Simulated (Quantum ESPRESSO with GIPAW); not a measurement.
# Calculated ¹⁹F NMR of LaF₃

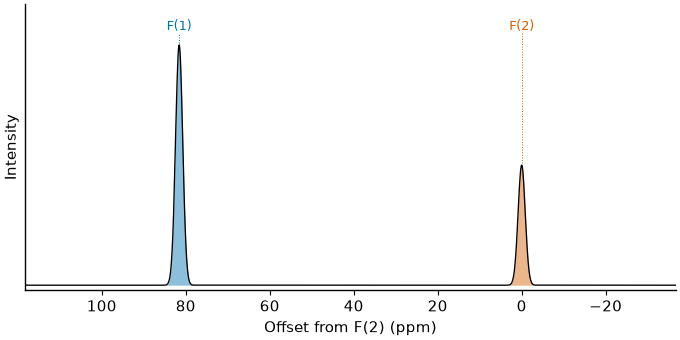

LaF₃, cubic, space group Fm3̄m (No. 225). Shieldings were computed by the GIPAW method with PBEsol in Quantum ESPRESSO, after atoms and cell had been relaxed. The axis gives shifts against the most shielded site, F(2), without a reference compound. The spectrum is drawn from the tensors for spinning at 40 kHz in 14.1 T, with lines 2.0 ppm wide; couplings between nuclei are left out.

| site | neighbours | atoms in the computed cell | offset (ppm) |
| --- | --- | --- | --- |
| F(1) | four La at 2.50 Å | 2 | 81.6 |
| F(2) | six La at 2.89 Å | 1 | 0.0 |

Each line's area counts the atoms of its site, here 2 : 1 from left to right. The scale runs to the left, so the line farthest to the right belongs to the most shielded site, F(2). NMR of LaF₃ has been measured on another structure (P3̄c1).

Wall times in the study that this comes from, which may hold more runs than are used here (PBEsol, LaF3, 4 atoms, k-mesh 5×5×5, cutoff 85 Ry), all on 4 MPI ranks of Intel Xeon Platinum 8259CL at 2.50GHz (Skylake/Cascade Lake), shared host:

| program | run | wall time |
| --- | --- | --- |
| Quantum ESPRESSO's pw.x | SCF | 69 s |
| Quantum ESPRESSO's gipaw.x | NMR shieldings | 2.2 min |

Each time is that of one step. Some steps read the files of earlier runs, which need not all be listed here.

[This study's Quantum ESPRESSO runs used a patched development version (8.0dev).]
